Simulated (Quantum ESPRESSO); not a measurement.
# Monolayer T-TiS2: surface electronic structure, part 3 of 4

Wanted: the bands by layer, the work function or ionisation potential, and valence spectra of monolayer T-TiS2.

Quantum ESPRESSO 7.5; DFT, PBEsol, plane waves, ultrasoft GBRV pseudopotentials, scalar-relativistic.

So far, gap on the k-mesh (eV): step 3 (relaxing the atoms) 0.0560.

## 4. Self-consistent run

The self-consistent run comes first.

scf.in

```
&control
  calculation = 'scf'
  prefix = 'pes'
  outdir = './tmp'
  pseudo_dir = './pp'
  tprnfor = .true.
/
&system
  ibrav = 0
  nat = 3
  ntyp = 2
  ecutwfc = 40.0
  ecutrho = 200.0
  occupations = 'smearing'
  nbnd = 20
  smearing = 'fd'
  degauss = 0.00147
/
&electrons
  conv_thr = 1.8e-08
  mixing_beta = 0.3
  electron_maxstep = 120
  mixing_mode = 'local-TF'
/
ATOMIC_SPECIES
S 32.0600 s_pbesol_v1.4.uspp.F.UPF
Ti 47.8670 ti_pbesol_v1.4.uspp.F.UPF
CELL_PARAMETERS angstrom
 3.412000230 0.000000000 0.000000000
 -1.706000110 2.954877500 0.000000000
 0.000000000 0.000000000 17.847501030
ATOMIC_POSITIONS crystal
S 0.333333330 0.666666670 0.578022540
Ti 0.000000000 0.000000000 0.500000000
S 0.666666670 0.333333330 0.421977460
K_POINTS automatic
12 12 1 0 0 0
```

The run is started by

```bash
> OMP_NUM_THREADS=1 mpirun -n 4 pw.x -nk 4 -in scf.in > scf.out
```

Output:

```text
[banner, memory and clock lines left out]
Program PWSCF v.7.5 starts

          URL

     Message from routine setup:
     using ibrav=0 with symmetry is DISCOURAGED, use correct ibrav instead

     G-vector sticks info

     bravais-lattice index     =            0
     lattice parameter (alat)  =       6.4477  a.u.
     unit-cell volume          =    1214.2904 (a.u.)^3
     number of atoms/cell      =            3
     number of atomic types    =            2
     number of electrons       =        24.00
     number of Kohn-Sham states=           20
     kinetic-energy cutoff     =      40.0000  Ry
     charge density cutoff     =     200.0000  Ry
     scf convergence threshold =      1.8E-08
     mixing beta               =       0.3000
     number of iterations used =            8  local-TF  mixing
     Exchange-correlation= SLA  PW   PSX  PSC
                           (   1   4  10   8   0   0   0)

     celldm(1)=   6.447746  celldm(2)=   0.000000  celldm(3)=   0.000000
     celldm(4)=   0.000000  celldm(5)=   0.000000  celldm(6)=   0.000000

     crystal axes: (cart. coord. in units of alat)
               a(1) = (   1.000000   0.000000   0.000000 )
               a(2) = (  -0.500000   0.866025   0.000000 )
               a(3) = (   0.000000   0.000000   5.230803 )

     reciprocal axes: (cart. coord. in units 2 pi/alat)
               b(1) = (  1.000000  0.577351 -0.000000 )
               b(2) = (  0.000000  1.154701  0.000000 )
               b(3) = (  0.000000 -0.000000  0.191175 )

     PseudoPot. # 1 for S  read from file:
     ./pp/s_pbesol_v1.4.uspp.F.UPF
     Pseudo is Ultrasoft + core correction, Zval =  6.0
     Generated by new atomic code, or converted to UPF format
     Using radial grid of  907 points,  6 beta functions with:
                l(1) =   0
                l(2) =   0
                l(3) =   1
                l(4) =   1
                l(5) =   2
                l(6) =   2
     Q(r) pseudized with  8 coefficients,  rinner =    1.300   1.300   1.300
                                                       1.300   1.300

     PseudoPot. # 2 for Ti read from file:
     ./pp/ti_pbesol_v1.4.uspp.F.UPF
     Pseudo is Ultrasoft + core correction, Zval = 12.0
     Generated by new atomic code, or converted to UPF format
     Using radial grid of  851 points,  6 beta functions with:
                l(1) =   0
                l(2) =   0
                l(3) =   1
                l(4) =   1
                l(5) =   2
                l(6) =   2
     Q(r) pseudized with  6 coefficients,  rinner =    1.000   1.000   1.000
                                                       1.000   1.000

     atomic species   valence    mass     pseudopotential
     S                 6.00    32.06000     S ( 1.00)
     Ti               12.00    47.86700     Ti( 1.00)

     12 Sym. Ops., with inversion, found

   Cartesian axes

     site n.     atom                  positions (alat units)
         1        S      tau(   1) = (  -0.0000000   0.5773500   3.0235220  )
         2        Ti     tau(   2) = (   0.0000000   0.0000000   2.6154015  )
         3        S      tau(   3) = (   0.5000000   0.2886750   2.2072810  )

     number of k points=    19  Fermi-Dirac smearing, width (Ry)=  0.0015
                       cart. coord. in units 2pi/alat
        k(    1) = (   0.0000000   0.0000000   0.0000000), wk =   0.0138889
        k(    2) = (   0.0000000   0.0962251   0.0000000), wk =   0.0833333
        k(    3) = (   0.0000000   0.1924502   0.0000000), wk =   0.0833333
        k(    4) = (   0.0000000   0.2886753   0.0000000), wk =   0.0833333
        k(    5) = (   0.0000000   0.3849004   0.0000000), wk =   0.0833333
        k(    6) = (   0.0000000   0.4811254   0.0000000), wk =   0.0833333
        k(    7) = (   0.0000000  -0.5773505   0.0000000), wk =   0.0416667
        k(    8) = (   0.0833333   0.1443376   0.0000000), wk =   0.0833333
        k(    9) = (   0.0833333   0.2405627   0.0000000), wk =   0.1666667
        k(   10) = (   0.0833333   0.3367878   0.0000000), wk =   0.1666667
        k(   11) = (   0.0833333   0.4330129   0.0000000), wk =   0.1666667
        k(   12) = (   0.0833333   0.5292380   0.0000000), wk =   0.1666667
        k(   13) = (   0.1666667   0.2886753   0.0000000), wk =   0.0833333
        k(   14) = (   0.1666667   0.3849004   0.0000000), wk =   0.1666667
        k(   15) = (   0.1666667   0.4811254   0.0000000), wk =   0.1666667
        k(   16) = (   0.1666667   0.5773505   0.0000000), wk =   0.0833333
        k(   17) = (   0.2500000   0.4330129   0.0000000), wk =   0.0833333
        k(   18) = (   0.2500000   0.5292380   0.0000000), wk =   0.1666667
        k(   19) = (   0.3333333   0.5773505   0.0000000), wk =   0.0277778

     Dense  grid:    58081 G-vectors     FFT dimensions: (  30,  30, 160)

     Smooth grid:    41385 G-vectors     FFT dimensions: (  25,  25, 135)

     Check: negative core charge=   -0.000001

     Initial potential from superposition of free atoms

     starting charge      22.9999, renormalised to      24.0000

     negative rho (up, down):  4.002E-03 0.000E+00
     Starting wfcs are   18 randomized atomic wfcs +    2 random wfcs

     per-process dynamical memory:    49.6 Mb

     Self-consistent Calculation

     iteration #  1     ecut=    40.00 Ry     beta= 0.30
     Davidson diagonalization with overlap
     ethr =  1.00E-02,  avg # of iterations =  5.9

     Threshold (ethr) on eigenvalues was too large:
     Diagonalizing with lowered threshold

     Davidson diagonalization with overlap
     ethr =  8.10E-04,  avg # of iterations =  2.8

     negative rho (up, down):  2.931E-03 0.000E+00

     total energy              =    -167.50127741 Ry
     estimated scf accuracy    <       0.22274492 Ry

     iteration #  2     ecut=    40.00 Ry     beta= 0.30
     Davidson diagonalization with overlap
     ethr =  9.28E-04,  avg # of iterations =  1.1

     negative rho (up, down):  1.724E-03 0.000E+00

     total energy              =    -167.44712838 Ry
     estimated scf accuracy    <       0.14733343 Ry

     iteration #  3     ecut=    40.00 Ry     beta= 0.30
     Davidson diagonalization with overlap
     ethr =  6.14E-04,  avg # of iterations =  3.6

     negative rho (up, down):  1.550E-03 0.000E+00

     total energy              =    -167.45953536 Ry
     estimated scf accuracy    <       0.03421053 Ry

     iteration #  4     ecut=    40.00 Ry     beta= 0.30
     Davidson diagonalization with overlap
     ethr =  1.43E-04,  avg # of iterations =  5.5

     negative rho (up, down):  1.479E-03 0.000E+00

[...]
Davidson diagonalization with overlap
     ethr =  2.07E-05,  avg # of iterations =  8.2

     negative rho (up, down):  1.513E-03 0.000E+00

     total energy              =    -167.45904326 Ry
     estimated scf accuracy    <       0.00490983 Ry

     iteration #  7     ecut=    40.00 Ry     beta= 0.30
     Davidson diagonalization with overlap
     ethr =  2.05E-05,  avg # of iterations =  1.0

     negative rho (up, down):  2.365E-03 0.000E+00

     total energy              =    -167.45906345 Ry
     estimated scf accuracy    <       0.00122058 Ry

     iteration #  8     ecut=    40.00 Ry     beta= 0.30
     Davidson diagonalization with overlap
     ethr =  5.09E-06,  avg # of iterations =  7.1

     negative rho (up, down):  2.909E-03 0.000E+00

     total energy              =    -167.45901055 Ry
     estimated scf accuracy    <       0.00147635 Ry

     iteration #  9     ecut=    40.00 Ry     beta= 0.30
     Davidson diagonalization with overlap
     ethr =  5.09E-06,  avg # of iterations =  1.8

     negative rho (up, down):  5.742E-03 0.000E+00

     total energy              =    -167.45915794 Ry
     estimated scf accuracy    <       0.00038007 Ry

     iteration # 10     ecut=    40.00 Ry     beta= 0.30
     Davidson diagonalization with overlap
     ethr =  1.58E-06,  avg # of iterations =  7.2

     negative rho (up, down):  5.314E-03 0.000E+00

     total energy              =    -167.45918658 Ry
     estimated scf accuracy    <       0.00034075 Ry

     iteration # 11     ecut=    40.00 Ry     beta= 0.30
     Davidson diagonalization with overlap
     ethr =  1.42E-06,  avg # of iterations =  1.6

     negative rho (up, down):  3.929E-03 0.000E+00

     total energy              =    -167.45923451 Ry
     estimated scf accuracy    <       0.00001575 Ry

     iteration # 12     ecut=    40.00 Ry     beta= 0.30
     Davidson diagonalization with overlap
     ethr =  6.56E-08,  avg # of iterations =  5.4

     negative rho (up, down):  3.928E-03 0.000E+00

     total energy              =    -167.45923563 Ry
     estimated scf accuracy    <       0.00000067 Ry

     iteration # 13     ecut=    40.00 Ry     beta= 0.30
     Davidson diagonalization with overlap
     ethr =  2.79E-09,  avg # of iterations =  3.6

     negative rho (up, down):  3.941E-03 0.000E+00

     total energy              =    -167.45923604 Ry
     estimated scf accuracy    <       0.00000119 Ry

     iteration # 14     ecut=    40.00 Ry     beta= 0.30
     Davidson diagonalization with overlap
     ethr =  2.79E-09,  avg # of iterations =  1.2

     negative rho (up, down):  3.942E-03 0.000E+00

     total energy              =    -167.45923608 Ry
     estimated scf accuracy    <       0.00000017 Ry

     iteration # 15     ecut=    40.00 Ry     beta= 0.30
     Davidson diagonalization with overlap
     ethr =  6.91E-10,  avg # of iterations =  2.0

     negative rho (up, down):  3.947E-03 0.000E+00

     End of self-consistent calculation

          k = 0.0000 0.0000 0.0000 (  5227 PWs)   bands (ev):

   -58.9055 -35.2545 -35.1935 -35.1935 -15.0837 -13.7612  -6.1216  -4.3725
    -4.3725  -2.8418  -1.4751  -1.4751  -1.0838  -1.0838  -0.3502   2.2693
     2.2693   3.4043   3.8266   4.3395

          k = 0.0000 0.0962 0.0000 (  5217 PWs)   bands (ev):

   -58.9046 -35.2527 -35.2026 -35.1955 -15.0013 -13.7374  -6.0288  -4.6172
    -4.3404  -2.6369  -2.1955  -1.8968  -0.8923  -0.6763  -0.1941   1.9491
     2.1950   3.5366   3.9503   4.5017

          k = 0.0000 0.1925 0.0000 (  5221 PWs)   bands (ev):

   -58.9024 -35.2479 -35.2274 -35.2012 -14.7657 -13.6717  -5.7663  -5.0683
    -4.2629  -3.3239  -2.3928  -2.3778  -0.9443  -0.2430   0.0737   1.4999
     2.0636   3.9062   4.3023   4.9092

          k = 0.0000 0.2887 0.0000 (  5217 PWs)   bands (ev):

   -58.8992 -35.2614 -35.2409 -35.2088 -14.4142 -13.5797  -5.5381  -5.3528
    -4.4167  -4.1950  -2.7487  -2.4594  -1.1132  -0.0156   0.2546   1.4983
     2.0268   4.4767   4.8054   5.4441

          k = 0.0000 0.3849 0.0000 (  5195 PWs)   bands (ev):

   -58.8961 -35.2948 -35.2343 -35.2165 -14.0180 -13.4831  -5.9843  -5.3850
    -4.7299  -4.1953  -2.9147  -2.8755  -1.2648   0.0235   0.3393   1.9363
     2.1041   4.8495   5.3730   5.8700

          k = 0.0000 0.4811 0.0000 (  5156 PWs)   bands (ev):

   -58.8939 -35.3191 -35.2294 -35.2221 -13.6945 -13.4020  -6.5525  -5.5603
    -4.4271  -4.2452  -3.2714  -2.9427  -1.3663  -0.0063   0.3568   2.1981
     2.4248   4.6940   5.3483   6.3165

          k = 0.0000-0.5774 0.0000 (  5154 PWs)   bands (ev):

   -58.8930 -35.3280 -35.2276 -35.2241 -13.5740 -13.3618  -6.7948  -5.5796
    -4.3321  -4.2726  -3.3904  -2.9371  -1.4080  -0.0235   0.3480   2.2361
     2.6279   4.7043   5.0427   6.3966

          k = 0.0833 0.1443 0.0000 (  5225 PWs)   bands (ev):

   -58.9031 -35.2494 -35.2191 -35.1998 -14.8422 -13.6927  -5.8501  -4.9391
    -4.3024  -2.9131  -2.4532  -2.3872  -0.7697  -0.4457   0.0224   1.6650
     1.9948   3.7874   4.1891   4.7871

          k = 0.0833 0.2406 0.0000 (  5218 PWs)   bands (ev):

[...]
1.8284   4.2606   4.6323   5.2662

          k = 0.0833 0.3368 0.0000 (  5204 PWs)   bands (ev):

[...]
2.0127   4.9037   5.1504   5.8340

          k = 0.0833 0.4330 0.0000 (  5162 PWs)   bands (ev):

[...]
2.3387   5.0352   5.8913   5.9372

          k = 0.0833 0.5292 0.0000 (  5160 PWs)   bands (ev):

[...]
2.5503   5.0063   5.3736   6.6351

          k = 0.1667 0.2887 0.0000 (  5217 PWs)   bands (ev):

[...]
1.9293   4.8332   5.1223   5.7973

          k = 0.1667 0.3849 0.0000 (  5170 PWs)   bands (ev):

[...]
2.2792   5.4617   5.6491   6.3862

          k = 0.1667 0.4811 0.0000 (  5157 PWs)   bands (ev):

[...]
2.4278   5.5265   6.1579   6.5732

          k = 0.1667 0.5774 0.0000 (  5168 PWs)   bands (ev):

   -58.8923 -35.3163 -35.2454 -35.2262 -13.4672 -13.3444  -6.4881  -5.6317
    -4.4915  -4.3142  -3.8338  -3.4919  -0.7662   0.0613   0.2237   1.6901
     2.4107   5.7134   5.7486   7.1578

          k = 0.2500 0.4330 0.0000 (  5150 PWs)   bands (ev):

   -58.8930 -35.3021 -35.2504 -35.2276 -13.5717 -13.3869  -5.9279  -5.7624
    -4.6829  -4.2247  -4.1939  -3.2770  -0.4921   0.0172   0.1518   1.3882
     2.3699   5.8959   6.1386   6.8564

          k = 0.2500 0.5292 0.0000 (  5169 PWs)   bands (ev):

   -58.8919 -35.3032 -35.2642 -35.2253 -13.3964 -13.3426  -6.1044  -5.7105
    -5.0345  -4.2405  -3.9507  -3.6286  -0.4961   0.1066   0.1478   1.5478
     2.1930   6.0981   6.3505   6.8781

          k = 0.3333 0.5774 0.0000 (  5172 PWs)   bands (ev):

   -58.8915 -35.2864 -35.2864 -35.2245 -13.3294 -13.3294  -5.7424  -5.7424
    -5.5874  -4.1272  -3.8707  -3.8707  -0.4405   0.1432   0.1432   1.8068
     1.8068   6.1854   6.8225   6.8225

     the Fermi energy is    -1.4493 ev

!    total energy              =    -167.45923610 Ry
     estimated scf accuracy    <          8.6E-10 Ry
     smearing contrib. (-TS)   =      -0.00005279 Ry
     internal energy E=F+TS    =    -167.45918332 Ry

     The total energy is F=E-TS. E is the sum of the following terms:
     one-electron contribution =    -745.09416062 Ry
     hartree contribution      =     372.35601760 Ry
     xc contribution           =     -34.54937126 Ry
     ewald contribution        =     239.82833096 Ry

     convergence has been achieved in  15 iterations

     negative rho (up, down):  3.947E-03 0.000E+00

     Forces acting on atoms (cartesian axes, Ry/au):

     atom    1 type  1   force =    -0.00000000   -0.00000000    0.00150457
     atom    2 type  2   force =     0.00000000    0.00000000    0.00000000
     atom    3 type  1   force =     0.00000000    0.00000000   -0.00150457

     Total force =     0.002128     Total SCF correction =     0.000027

     XML data file, charge density, pseudopotentials, collected wavefunctions

                                        0.00s GPU  (     424 calls)
```

The job ended after 48 s (4 MPI ranks of AMD EPYC (Zen 3), shared host).

Numbers from this step:

- free energy: -2278.3990 eV
- Fermi energy: -1.449 eV
- gap on the k-mesh: 0.06712 eV

## 5. Planar potential and vacuum level

pp.x writes the bare plus Hartree potential and average.x takes its planar mean, whose flat part in the vacuum is the vacuum level.

pp.in

```
&inputpp
  prefix = 'pes'
  outdir = './tmp'
  filplot = 'v.dat'
  plot_num = 11
/
```

average.in

```
1
v.dat
1.0
400
3
3.779
```

The run is started by

```bash
> OMP_NUM_THREADS=1 pp.x -in pp.in > pp.out
> OMP_NUM_THREADS=1 average.x < average.in > average.out
```

Output:

```text
[banner, memory and clock lines left out]
Program POST-PROC v.7.5 starts

          URL

     ./tmp/pes.save/

     IMPORTANT: XC functional enforced from input :
     Exchange-correlation= PBESOL
                           (   1   4  10   8   0   0   0)
     Any further DFT definition will be discarded
     Please, verify this is what you really want

     G-vector sticks info

     Check: negative core charge=   -0.000001

     negative rho (up, down):  3.947E-03 0.000E+00

     Calling punch_plot, plot_num =  11
     Writing data to file  v.dat
     Message from routine chdens:
     namelist plot not found or invalid, exiting
```

It took 7 s on 1 MPI rank.

Numbers from this step:

| Property | Result |
| --- | --- |
| ionisation potential, upper face | 5.797 eV |
| upper vacuum level less the lowest empty level (Kohn–Sham affinity) | 5.730 eV |
| ionisation potential, lower face | 5.797 eV |

From the valence-band maximum. Table of planar mean, electrostatic potential by z:

| z (Å) | planar mean, electrostatic potential (eV) |
| --- | --- |
| 0 | 5.80 |
| 1 | 5.80 |
| 2 | 5.80 |
| 3 | 5.80 |
| 4 | 5.80 |
| 5 | 5.78 |
| 6 | 5.45 |
| 7 | -2.24 |
| 8 | -7.34 |
| 9 | -14.2 |
| 10 | -9.38 |
| 11 | 0.701 |
| 12 | 5.59 |
| 13 | 5.79 |
| 14 | 5.80 |
| 15 | 5.80 |
| 16 | 5.80 |
| 17 | 5.80 |

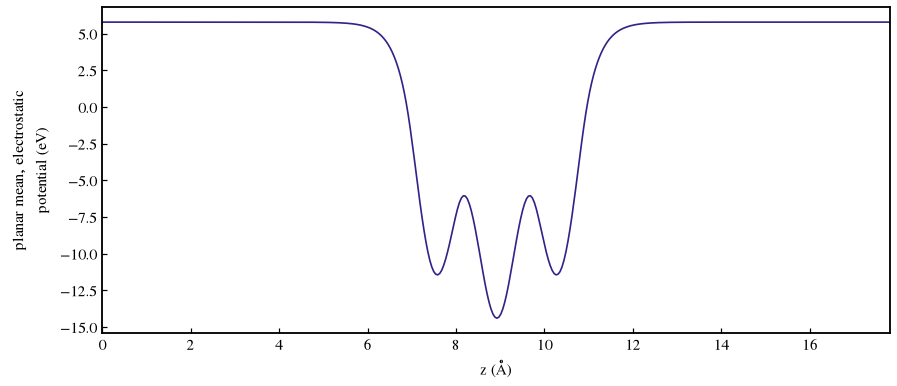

Planar mean, electrostatic potential, plotted against z.

(Continued in part 4 of 4.)

[Logs are printed without paths, hosts, clocks, repeated set-up lines and the standing remarks that a program may print on its own settings, such as how far it seeks lower states.]

[Hosts, paths, dates, database ids (printed as entryN), source tags and the programs' standing remarks are cut or masked in the printed files.]

[Maps of the electrostatic potential energy from the unnamed code leave out the sawtooth potential of an applied field or a dipole correction, so their vacuum need not be flat; work functions include it.]
